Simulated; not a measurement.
# Cr_B (0) in a 64-atom cell of BP (F-43m)

Aim: the structure, spin and electronic states of Cr_B in BP (F-43m) with charge 0. The model is a cell of 64 host atoms with 1 B taken out and 1 Cr put in.

Program: an electronic-structure code. Level of theory: plane-wave PAW DFT, HSE06; relaxation and single points of a defect supercell. Results are calculated unless marked as measured.

In doubt: the hybrid run may have settled on a false gap or state, so the values of those runs are not to be relied on; a hybrid run on one k-point, which bears on gaps, levels and energies.

## 1. Set-up

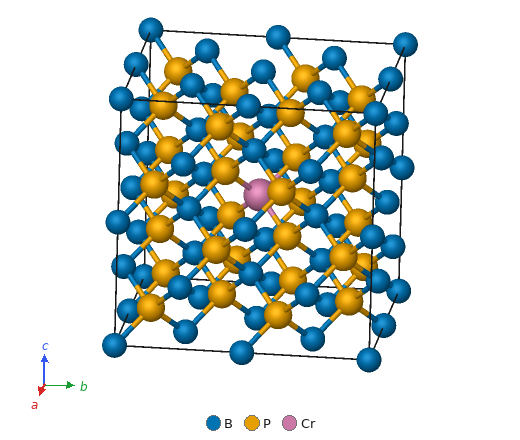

Start, viewed slightly off an axis; boron blue, phosphorus orange, chromium pink. Bonds to atoms that aren't drawn are left out. Some periodic images of atoms are drawn too.

The cell holds 64 atoms: 31 B, 32 P and 1 Cr. Its edges and angles: a = 9.040 Å, b = 9.040 Å, c = 9.040 Å, α = 90.0°, β = 90.0°, γ = 90.0°. It derives from BP (space group F-43m). Nearest the centre at fractional (0.500, 0.500, 0.500): Cr57 at 0.00 Å, P8 at 1.96 Å, P46 at 1.96 Å, P31 at 1.96 Å, P53 at 1.96 Å, B58 at 3.20 Å, B60 at 3.20 Å, B59 at 3.20 Å.

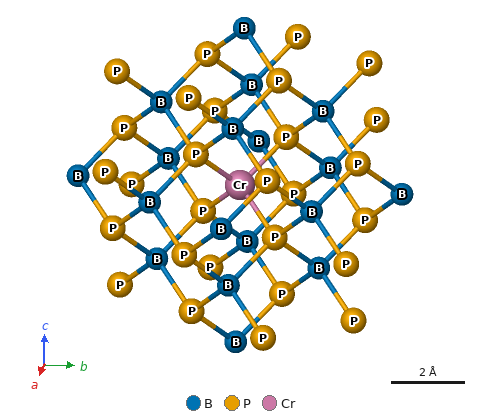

The atoms within 5 Å of the centre.

The host's dielectric constants go in as inputs: 9.30 for the electrons alone, 9.45 with the ions, computed on the host (DFPT, PBEsol, on the LDA cell), and a cell off the functional's own equilibrium shifts the ionic part.

The cell's shortest repeat is 9.0 Å.

The total moment is held at 3 μB.

## 2. Relaxation, HSE06

Each atom starts 0.05 Å or so off its site in a random direction: a symmetric start keeps its symmetry, and would miss off-centre moves and Jahn–Teller distortions. Forces are taken at the zone centre alone. The moment is locked at 3 μB to get this spin state; other moments, where tried, are runs of their own.

The input, q0_M3.relax_smeared/input.yaml:

```yaml
crystal:
  lattice:
    - [9.0403784, 0.0, 0.0]
    - [0.0, 0.0, -9.0403784]
    - [0.0, 9.0403784, 0.0]
  atoms:
    - { symbol: B, position: [0.0, 0.0, 0.0] }
    - { symbol: B, position: [0.0, 0.25, 0.25] }
    - { symbol: B, position: [0.25, 0.0, 0.25] }
    - { symbol: B, position: [0.25, 0.25, 0.0] }
    - { symbol: P, position: [0.125, 0.125, 0.375] }
    - { symbol: P, position: [0.125, 0.375, 0.125] }
    - { symbol: P, position: [0.375, 0.125, 0.125] }
    - { symbol: P, position: [0.375, 0.375, 0.375] }
    - { symbol: B, position: [0.0, 0.0, 0.5] }
    - { symbol: B, position: [0.0, 0.25, 0.75] }
    - { symbol: B, position: [0.25, 0.0, 0.75] }
    - { symbol: B, position: [0.25, 0.25, 0.5] }
    - { symbol: P, position: [0.125, 0.125, 0.875] }
    - { symbol: P, position: [0.125, 0.375, 0.625] }
    - { symbol: P, position: [0.375, 0.125, 0.625] }
    - { symbol: P, position: [0.375, 0.375, 0.875] }
    - { symbol: B, position: [0.0, 0.5, 0.0] }
    - { symbol: B, position: [0.0, 0.75, 0.25] }
    - { symbol: B, position: [0.25, 0.5, 0.25] }
    - { symbol: B, position: [0.25, 0.75, 0.0] }
    - { symbol: P, position: [0.125, 0.625, 0.375] }
    - { symbol: P, position: [0.125, 0.875, 0.125] }
    - { symbol: P, position: [0.375, 0.625, 0.125] }
    - { symbol: P, position: [0.375, 0.875, 0.375] }
    - { symbol: B, position: [0.0, 0.5, 0.5] }
    - { symbol: B, position: [0.0, 0.75, 0.75] }
    - { symbol: B, position: [0.25, 0.5, 0.75] }
    - { symbol: B, position: [0.25, 0.75, 0.5] }
    - { symbol: P, position: [0.125, 0.625, 0.875] }
    - { symbol: P, position: [0.125, 0.875, 0.625] }
    - { symbol: P, position: [0.375, 0.625, 0.625] }
    - { symbol: P, position: [0.375, 0.875, 0.875] }
    - { symbol: B, position: [0.5, 0.0, 0.0] }
    - { symbol: B, position: [0.5, 0.25, 0.25] }
    - { symbol: B, position: [0.75, 0.0, 0.25] }
    - { symbol: B, position: [0.75, 0.25, 0.0] }
    - { symbol: P, position: [0.625, 0.125, 0.375] }
    - { symbol: P, position: [0.625, 0.375, 0.125] }
    - { symbol: P, position: [0.875, 0.125, 0.125] }
    - { symbol: P, position: [0.875, 0.375, 0.375] }
    - { symbol: B, position: [0.5, 0.0, 0.5] }
    - { symbol: B, position: [0.5, 0.25, 0.75] }
    - { symbol: B, position: [0.75, 0.0, 0.75] }
    - { symbol: B, position: [0.75, 0.25, 0.5] }
    - { symbol: P, position: [0.625, 0.125, 0.875] }
    - { symbol: P, position: [0.625, 0.375, 0.625] }
    - { symbol: P, position: [0.875, 0.125, 0.625] }
    - { symbol: P, position: [0.875, 0.375, 0.875] }
    - { symbol: B, position: [0.5, 0.5, 0.0] }
    - { symbol: B, position: [0.5, 0.75, 0.25] }
    - { symbol: B, position: [0.75, 0.5, 0.25] }
    - { symbol: B, position: [0.75, 0.75, 0.0] }
    - { symbol: P, position: [0.625, 0.625, 0.375] }
    - { symbol: P, position: [0.625, 0.875, 0.125] }
    - { symbol: P, position: [0.875, 0.625, 0.125] }
    - { symbol: P, position: [0.875, 0.875, 0.375] }
    - { symbol: Cr, position: [0.5, 0.5, 0.5], spin: 3.0 }
    - { symbol: B, position: [0.5, 0.75, 0.75] }
    - { symbol: B, position: [0.75, 0.5, 0.75] }
    - { symbol: B, position: [0.75, 0.75, 0.5] }
    - { symbol: P, position: [0.625, 0.625, 0.875] }
    - { symbol: P, position: [0.625, 0.875, 0.625] }
    - { symbol: P, position: [0.875, 0.625, 0.625] }
    - { symbol: P, position: [0.875, 0.875, 0.875] }
  host:
    repeats: [2, 2, 2]
    atoms:
      - { symbol: B, position: [0.0, 0.0, 0.0] }
      - { symbol: B, position: [0.0, 0.5, 0.5] }
      # ... 6 more atoms of the perfect host
basis:
  ecutwfc: 420
  xc_grid: 2
hamiltonian:
  xc: hse06
kpoints:
  mp_grid: { grid: [1, 1, 1] }
magnetization:
  spin_polarized: true
  initial_magnetization: 3
  spin_locking: { lock_magnetization: hard }
scf:
  occupations: { method: fermi_dirac, width: 0.01 }
  max_iter: 80
output:
  forces: true
  charged_corrections:
    epsilon: 9.3
    static_epsilon: 9.45
    defect_position: [0.5, 0.5, 0.5]
relax:
  f_tol: 0.01
  max_steps: 80
  random_displacement: { amplitude: 0.05, seed: 5430 }
checkpoint:
  write: "../q0_M3.relax_smeared.run"
  compress: false
  write_wavefunctions: true
  write_every: 100000
```

On the command line:

```bash
$ dft run input.yaml --threads 4 --pin off --max-ram 11304MiB --backend cpu --events-out ev --progress --plain --runs-dir out
```

Numbers of over 12 decimals in the logs are rounded to 6 here.

What it wrote:

```text
[... repeated set-up lines and file paths are left out, and long positions are rounded to six places ...]
exact exchange: scf.exx.singularity resolves to wigner_seitz, which cuts the screened interaction at the faces of the exchange supercell's Wigner-Seitz cell, so that each pair interacts once, at the shortest of its separations (the periodic images that this [...]
Engine: dft, aarch64-unknown-linux-gnu
Pseudopotentials: kind: paw
Pseudopotential: B, paw, valence charge 3, recommended cutoff 420 eV (normal), B.paw
Pseudopotential: P, paw, valence charge 5, recommended cutoff 420 eV (normal), P.paw
Pseudopotential: Cr, paw, valence charge 14, recommended cutoff 420 eV (normal), Cr.paw
Functional definition: HSE06
  parameter a = 0.25
  parameter omega = 0.11/bohr
  exchange = pbe_x - a*pbe_x_sr(omega) + a*exact_x_sr(omega)
  correlation = pbe_c
Crystal: 64 atoms, lattice volume = 738.856 Å³
Basis set: ecut = 420 eV, 14411 PW (Γ), exchange–correlation on 128×128×128 points (8 copies of the dense FFT grid, shifted against one another)
Bands: 199, of which v1, the nominal top of the filled ones, is band 134 counted from 1 (133 counted from 0)
Symmetry: 1 space group operations
k-points: 1
Non-local potential: B, projectors of the file, l = 0: 2, l = 1: 2, l = 2: 1
Non-local potential: P, projectors of the file, l = 0: 2, l = 1: 2, l = 2: 2
Non-local potential: Cr, projectors of the file, l = 0: 3, l = 1: 2, l = 2: 3, l = 3: 1
PAW form: soft (Blöchl's): semilocal exchange-correlation on the pseudo side does not see the compensation charge
PAW frozen core: B, regenerated for the run's functional, and the local potential with it (the file was generated under x = pbe(κ = 0.804, μ = 0.219515), c = pbe(β = 0.066725))
PAW frozen core: P, regenerated for the run's functional, and the local potential with it (the file was generated under x = pbe(κ = 0.804, μ = 0.219515), c = pbe(β = 0.066725))
PAW frozen core: Cr, regenerated for the run's functional, and the local potential with it (the file was generated under x = pbe(κ = 0.804, μ = 0.219515), c = pbe(β = 0.066725))
PAW one-centre angular grid: B, 110 points (default); XC on 64 Gauss nodes
PAW one-centre angular grid: P, 110 points (default); XC on 64 Gauss nodes
PAW one-centre angular grid: Cr, 590 points (default); XC on 64 Gauss nodes
Initial density: superposition of atomic densities (chi_scale 0.1, normalization cell, long waves kept (reshape's long-wave potential 0.17 eV rms))
Starting moments: Σ|m| = 3 μB on 1 of 64 sites
Initial wavefunctions: pseudopotential atomic-orbital guess
Functional: x = pbe(κ = 0.804, μ = 0.219515), c = pbe(β = 0.066725), warm-up for x = pbe(κ = 0.804, μ = 0.219515) + 0.25 (exact − pbe) at short range (hse, ω = 0.207870 Å⁻¹), c = pbe(β = 0.066725); [...]
iter 1 solved again at ethr=4.22e-2 eV; its pass at ethr=1.00e-1 eV (dr2=1.13e2 eV) is discarded
SCF iter   1: F=—  HF=-32430.839978 eV  |F-HF|=—  |Δ(HF+E_count)|=         —  Δρ=6.25e-2 (↑4.70e-2 ↓6.25e-2)  dr2=1.13e2  dr2_m=3.60e0  M=3.000 μB ∫|m|=3.231 μB  β_m=0.30  ethr=4.22e-2  ⟨swp⟩=2.0  Hψ=2318  notcnv=0
preconditioner: auto → none  [insulator: Δε(μ)=0.066 eV  Ē_g=10.802 eV  σ=0.010 eV  W_gap=0.93  n_scr=146 (ndim 8)  ℏωp=22.0 eV  f_vac=0.000  D(μ)=13.04/eV (n_scr^D=80)]
SCF iter   2: F=—  HF=-32439.310848 eV  |F-HF|=—  |Δ(HF+E_count)|=    8.47e0  Δρ=8.66e-2 (↑8.66e-2 ↓3.65e-2)  dr2=2.77e2  dr2_m=5.86e0  M=3.000 μB ∫|m|=3.021 μB  β_m=0.17  ethr=4.22e-2  ⟨swp⟩=7.0  Hψ=1012  notcnv=0  defer=1  recentre
SCF iter   3: F=—  HF=-32417.277333 eV  |F-HF|=—  |Δ(HF+E_count)|=    2.20e1  Δρ=5.17e-2 (↑3.05e-2 ↓5.17e-2)  dr2=8.43e1  dr2_m=2.23e0  M=3.000 μB ∫|m|=3.130 μB  β_m=0.11  ethr=4.22e-2  ⟨swp⟩=5.0  Hψ=1142  notcnv=0
SCF iter   4: F=—  HF=-32408.660680 eV  |F-HF|=—  |Δ(HF+E_count)|=    8.62e0  Δρ=3.04e-2 (↑3.04e-2 ↓1.99e-2)  dr2=1.84e1  dr2_m=7.07e-1  M=3.000 μB ∫|m|=3.092 μB  β_m=0.19  ethr=3.16e-2  ⟨swp⟩=5.0  Hψ=843  notcnv=0
SCF iter   5: F=—  HF=-32406.733181 eV  |F-HF|=—  |Δ(HF+E_count)|=    1.93e0  Δρ=2.89e-2 (↑1.16e-2 ↓2.89e-2)  dr2=2.23e1  dr2_m=6.68e-1  M=3.000 μB ∫|m|=3.105 μB  β_m=0.18  ethr=6.89e-3  ⟨swp⟩=4.5  Hψ=930  notcnv=0
SCF iter   6: F=—  HF=-32406.132558 eV  |F-HF|=—  |Δ(HF+E_count)|=   6.01e-1  Δρ=8.66e-3 (↑7.65e-3 ↓8.66e-3)  dr2=1.93e0  dr2_m=4.12e-2  M=3.000 μB ∫|m|=3.090 μB  β_m=0.21  ethr=6.89e-3  ⟨swp⟩=2.0  Hψ=796  notcnv=0
SCF iter   7: F=—  HF=-32406.051110 eV  |F-HF|=—  |Δ(HF+E_count)|=   8.14e-2  Δρ=5.83e-3 (↑5.83e-3 ↓5.58e-3)  dr2=9.52e-1  dr2_m=2.95e-2  M=3.000 μB ∫|m|=3.110 μB  β_m=0.32  ethr=7.23e-4  ⟨swp⟩=8.0  Hψ=857  notcnv=0  defer=2
SCF iter   8: F=—  HF=-32406.037802 eV  |F-HF|=—  |Δ(HF+E_count)|=   1.33e-2  Δρ=2.33e-3 (↑1.43e-3 ↓2.33e-3)  dr2=1.35e-1  dr2_m=1.08e-2  M=3.000 μB ∫|m|=3.151 μB  β_m=0.31  ethr=3.56e-4  ⟨swp⟩=6.0  Hψ=857  notcnv=0  defer=1
SCF iter   9: F=—  HF=-32406.041853 eV  |F-HF|=—  |Δ(HF+E_count)|=   4.05e-3  Δρ=1.67e-3 (↑6.40e-4 ↓1.67e-3)  dr2=4.39e-2  dr2_m=5.76e-3  M=3.000 μB ∫|m|=3.163 μB  β_m=0.32  ethr=5.07e-5  ⟨swp⟩=6.5  Hψ=1000  notcnv=0  defer=4
SCF iter  10: F=—  HF=-32406.047668 eV  |F-HF|=—  |Δ(HF+E_count)|=   5.81e-3  Δρ=1.04e-3 (↑4.22e-4 ↓1.04e-3)  dr2=8.36e-3  dr2_m=2.89e-3  M=3.000 μB ∫|m|=3.177 μB  β_m=0.34  ethr=1.64e-5  ⟨swp⟩=7.0  Hψ=977  notcnv=0  defer=4
SCF iter  11: F=—  HF=-32406.050890 eV  |F-HF|=—  |Δ(HF+E_count)|=   3.22e-3  Δρ=8.25e-4 (↑2.87e-4 ↓8.25e-4)  dr2=8.72e-3  dr2_m=1.58e-3  M=3.000 μB ∫|m|=3.189 μB  β_m=0.39  ethr=3.13e-6  ⟨swp⟩=6.5  Hψ=957  notcnv=0  defer=3
SCF iter  12: F=—  HF=-32406.052446 eV  |F-HF|=—  |Δ(HF+E_count)|=   1.56e-3  Δρ=5.98e-4 (↑1.63e-4 ↓5.98e-4)  dr2=6.68e-3  dr2_m=7.53e-4  M=3.000 μB ∫|m|=3.197 μB  β_m=0.36  ethr=3.13e-6  ⟨swp⟩=7.5  Hψ=800  notcnv=0  defer=1
SCF iter  13: F=—  HF=-32406.052704 eV  |F-HF|=—  |Δ(HF+E_count)|=   2.58e-4  Δρ=4.14e-4 (↑1.82e-4 ↓4.14e-4)  dr2=1.79e-3  dr2_m=4.85e-4  M=3.000 μB ∫|m|=3.205 μB  β_m=0.43  ethr=2.50e-6  ⟨swp⟩=5.5  Hψ=762  notcnv=0  defer=1
SCF iter  14: F=—  HF=-32406.053203 eV  |F-HF|=—  |Δ(HF+E_count)|=   4.99e-4  Δρ=2.36e-4 (↑2.36e-4 ↓8.66e-5)  dr2=1.02e-3  dr2_m=9.46e-5  M=3.000 μB ∫|m|=3.221 μB  β_m=0.40  ethr=6.71e-7  ⟨swp⟩=4.0  Hψ=883  notcnv=0
iter 15 solved again at ethr=1.81e-8 eV; its pass at ethr=3.82e-7 eV (dr2=4.83e-5 eV) is discarded
SCF iter  15: F=—  HF=-32406.053145 eV  |F-HF|=—  |Δ(HF+E_count)|=   5.81e-5  Δρ=8.27e-5 (↑8.27e-5 ↓7.10e-5)  dr2=5.28e-5  dr2_m=3.28e-5  M=3.000 μB ∫|m|=3.221 μB  β_m=0.43  ethr=1.81e-8  ⟨swp⟩=3.0  Hψ=1406  notcnv=0
[...]
relax step   4: F+E_penalty+E_count = -32431.36010148 eV  Δ(F+E_penalty+E_count) = -1.533e-1 eV  max|allowed force component| = 2.524e-1 eV/Å  Δτ_max = 0.0871 Å  (15 SCF iters, dr2 threshold 7.93e-5 eV, accepted)
relax step   5: F+E_penalty+E_count = -32431.37443770 eV  Δ(F+E_penalty+E_count) = -1.434e-2 eV  max|allowed force component| = 2.075e-1 eV/Å  Δτ_max = 0.0221 Å  (18 SCF iters, dr2 threshold 5.66e-6 eV, accepted)
relax step   6: F+E_penalty+E_count = -32431.39197159 eV  Δ(F+E_penalty+E_count) = -1.753e-2 eV  max|allowed force component| = 1.089e-1 eV/Å  Δτ_max = 0.0634 Å  (20 SCF iters, dr2 threshold 3.83e-6 eV, accepted)
relax step   7: F+E_penalty+E_count = -32431.40144389 eV  Δ(F+E_penalty+E_count) = -9.472e-3 eV  max|allowed force component| = 1.134e-1 eV/Å  Δτ_max = 0.0382 Å  (20 SCF iters, dr2 threshold 3.27e-6 eV, accepted)
relax step   8: F+E_penalty+E_count = -32431.40833919 eV  Δ(F+E_penalty+E_count) = -6.895e-3 eV  max|allowed force component| = 3.811e-2 eV/Å  Δτ_max = 0.0299 Å  (18 SCF iters, dr2 threshold 3.54e-6 eV, accepted)
relax step   9: F+E_penalty+E_count = -32431.40905178 eV  Δ(F+E_penalty+E_count) = -7.126e-4 eV  max|allowed force component| = 2.454e-2 eV/Å  Δτ_max = 0.0137 Å  (20 SCF iters, dr2 threshold 1.64e-7 eV, accepted)
relax step  10: F+E_penalty+E_count = -32431.40919824 eV  Δ(F+E_penalty+E_count) = -1.465e-4 eV  max|allowed force component| = 1.902e-2 eV/Å  Δτ_max = 0.0053 Å  (18 SCF iters, accepted)
relax step  11: F+E_penalty+E_count = -32431.40922965 eV  Δ(F+E_penalty+E_count) = -3.140e-5 eV  max|allowed force component| = 1.218e-3 eV/Å  Δτ_max = 0.0012 Å  (16 SCF iters, dr2 threshold 1.50e-7 eV, accepted)
iter 1 solved again at ethr=1.00e-12 eV; its pass at ethr=1.00e-1 eV (dr2=4.86e-10 eV) is discarded
SCF iter   1: F=—  HF=-32431.409230 eV  |F-HF|=—  |Δ(HF+E_count)|=         —  Δρ=9.45e-8 (↑9.45e-8 ↓9.02e-8)  dr2=6.10e-10  dr2_m=3.33e-11  M=3.000 μB ∫|m|=3.949 μB  β_m=0.30  ethr=7.33e-12 (applied; sched 1.00e-12)  ⟨swp⟩=11.5  Hψ=1382  notcnv=0
SCF iter   2: F=-32431.409230 eV  HF=-32431.409230 eV  |F-HF|=2.18e-11  |Δ(HF+E_count)|=  1.53e-10  Δρ=6.72e-8 (↑4.81e-8 ↓6.72e-8)  dr2=5.28e-11  dr2_m=2.04e-11  M=3.000 μB ∫|m|=3.949 μB  ethr=5.03e-12 (applied; sched 1.00e-12)  ⟨swp⟩=2.0  Hψ=665  notcnv=0
SCF 37 converged in 2 iterations: F = -32431.409230 eV  dr2 = 5.28e-11
hybrid outer 1: dexx = +1.516e-11 eV, tail = 1.73e-10 eV
SCF iter   1: F=—  HF=-32431.409230 eV  |F-HF|=—  |Δ(HF+E_count)|=         —  Δρ=7.55e-8 (↑4.90e-8 ↓7.55e-8)  dr2=1.07e-10  dr2_m=2.24e-11  M=3.000 μB ∫|m|=3.949 μB  β_m=0.30  ethr=7.01e-12 (applied; sched 1.00e-12)  ⟨swp⟩=11.5  Hψ=937  notcnv=0
SCF iter   2: F=-32431.409230 eV  HF=-32431.409230 eV  |F-HF|=6.55e-11  |Δ(HF+E_count)|=  3.64e-12  Δρ=9.33e-8 (↑9.33e-8 ↓2.72e-8)  dr2=8.36e-11  dr2_m=2.28e-11  M=3.000 μB ∫|m|=3.949 μB  ethr=5.03e-12 (applied; sched 1.00e-12)  ⟨swp⟩=2.0  Hψ=665  notcnv=0
SCF 38 converged in 2 iterations: F = -32431.409230 eV  dr2 = 8.36e-11
  Residual-converged pass: ⟨swp⟩=3.0  Hψ=598  notcnv=0  max |occ|·‖R‖ = 1.7e-7 eV (tolerance 1.8e-7 eV)  dr2=8.91e-11  dr2_m=2.35e-11  dr2_onsite=2.12e-11  max |Δocc| = 0.0e0
hybrid outer 2: dexx = +1.026e-11 eV, tail = 2.54e-10 eV, Δε = 1.27e-5 eV (about 5.12e-5 eV left of the loop's levels), ΔF = 6.78e-6 eV/Å (tail 9.99e-4)
this state was not tested for a lower state beside it, because the functional holds exact exchange (a hybrid, or Hartree-Fock), whose exchange loop this test does not read (fock_operator); [...]
relax step  12: F+E_penalty+E_count = -32431.40922965 eV  Δ(F+E_penalty+E_count) = -1.492e-10 eV  max|allowed force component| = 1.211e-3 eV/Å  Δτ_max = 0.0000 Å  (4 SCF iters, accepted)
hybrid SCF converged: 2 outer / 4 inner (+0 warm-up), last move |dexx| = 1.03e-11 eV, tail = 2.54e-10 eV
Magnetization: 3.0000 μB (135.0000 up, 132.0000 down)
Absolute magnetization: 3.9584 μB (∫|ρ↑−ρ↓|, with the PAW one-centre terms)
Spin contamination: 0.1989 ħ² per cell (⟨S²⟩ above its minimum at these occupations)
Per-site moments (μB) at R_I (Å): [(1.2032199800866321e-5, 0.807953), (-0.000256203, 0.806163), (2.7316330694558384e-5, 0.806260), [... 61 left out ...]
Free energy (F): -32431.409230 eV
Harris-Foulkes:  -32431.409230 eV  (|F-HF|=6.55e-11)
Internal energy: -32431.409230 eV  (E = F + TS)
E sigma→0 (E₀):  -32431.409230 eV
Fermi energy:    10.615604 (↑ 10.687255, ↓ 10.186851) eV
--- Per-component energies (eV) ---
  E_band       = 212.064883
  E_kinetic    = 4242.930889
  E_local      = -4499.338784  (includes V_loc(G=0)·N_el)
  E_nonlocal   = 1493.860069
  E_hartree    = 1617.315214
  E_xc         = -2574.983008
  E_vxc        = -2734.725901  (∫ρ·V_xc dr)
  E_exx        = -494.028325  (= α·E_x^exact, valence–valence)
  E_paw        = -21964.908616  (= ΣΔE_a)
  E_vpaw       = -537.235032  (= ΣTr[D̂ρ^β])
  E_aug_tail   = 0.000387  (compensation charges beyond the density's cutoff)
  E_ewald      = -10249.255710
  E_core_change = -3.001346  (= ΣΔE_core)
  E_smearing   = -0.000000  (= −TS)
  E_closure    = 0.000000  (closes the sum)
  Σ components = -32431.409230   (vs F -32431.409230, Δ=0.00e0)
--- Forces (eV/Å), atoms counted from 1 ---
  atom   1  B      0.00010283     0.00005696     0.00010648
  atom   2  B     -0.00029959     0.00012873    -0.00008829
  [... 5 atoms left out ...]
  atom   8  P      0.00007274     0.00011022    -0.00029905
  [... 3 atoms left out ...]
  atom  12  B     -0.00019743    -0.00038002    -0.00042503
  [... 6 atoms left out ...]
  atom  19  B     -0.00037219     0.00047566     0.00049981
  [... 7 atoms left out ...]
  atom  27  B     -0.00017535    -0.00004851    -0.00052429
  [... 3 atoms left out ...]
  atom  31  P     -0.00028467     0.00010129     0.00031880
  [... 10 atoms left out ...]
  atom  42  B      0.00020935    -0.00031198    -0.00082945
  [... 1 atom left out ...]
  atom  44  B      0.00040129    -0.00062322     0.00034335
  [... 1 atom left out ...]
  atom  46  P     -0.00032749    -0.00093286    -0.00019578
  [... 6 atoms left out ...]
  atom  53  P     -0.00057026     0.00047040     0.00121129
  [... 3 atoms left out ...]
  atom  57  Cr     0.00021052     0.00019991    -0.00022532
  [... 7 atoms left out ...]
  max |Σ_I F_I| component: 1.26e-6 eV/Å
--- Band table (eV) ---
  k-point 0 ↑: bands = ["-67.7700", "-37.7682", "-37.7682", "-37.6357", [... 172 left out ...] "15.3779", "15.3780", "15.3952", "15.4523"]
  k-point 0 ↓: bands = ["-64.4132", "-34.1361", "-34.1359", "-33.9860", [... 172 left out ...] "15.4675", "15.4676", "15.5741", "15.5742"]
  guard bands above this table: 19 of the run's 199 bands. The solve was not asked for them (output.publish_guard_bands: true or output.eigenvalues: true publishes all)
--- Relaxed structure (12 steps of the walk, 12 accepted, 0 SCFs on fresh bases) ---
  F+E_penalty+E_count = -32431.40922965 eV   max|allowed force component| = 1.211e-3 eV/Å
  atoms:
    - { symbol: B, position: [0.000511, -0.001027, -0.000942] }
    - { symbol: B, position: [0.000628, 0.249034, 0.249120] }
    [... 5 atoms left out ...]
    - { symbol: P, position: [0.367912, 0.362481, 0.362565] }
    [... 3 atoms left out ...]
    - { symbol: B, position: [0.248466, 0.246806, 0.499270] }
    [... 6 atoms left out ...]
    - { symbol: B, position: [0.248465, 0.499186, 0.246889] }
    [... 7 atoms left out ...]
    - { symbol: B, position: [0.243212, 0.496705, 0.756361] }
    [... 3 atoms left out ...]
    - { symbol: P, position: [0.343970, 0.655523, 0.655606] }
    [... 10 atoms left out ...]
    - { symbol: B, position: [0.500299, 0.246798, 0.751115] }
    [... 1 atom left out ...]
    - { symbol: B, position: [0.753535, 0.245946, 0.498297] }
    [... 1 atom left out ...]
    - { symbol: P, position: [0.636994, 0.362482, 0.631670] }
    [... 6 atoms left out ...]
    - { symbol: P, position: [0.636998, 0.631586, 0.362560] }
    [... 3 atoms left out ...]
    - { symbol: Cr, position: [0.484223, 0.515261, 0.515339] }
    [... 7 atoms left out ...]
```

Wall time 29 min (4 threads of Arm Neoverse V1, shared host); peak memory 2.2 GiB; 1.8 h of CPU time.

[end of part 1 of 2]

[Logs are printed without paths, hosts, clocks, repeated set-up lines and the standing remarks that a program may print on its own settings, such as how far it seeks lower states.]

[Hosts, paths, dates, database ids (printed as entryN), source tags and the programs' standing remarks are cut or masked in the printed files.]

[A defect's name tells the site on which it was built; relaxed atoms can leave that site.]

[For some hosts the program warned that the k-mesh of the response run may be too coarse for force constants and the static dielectric constant; such warnings are not shown here.]
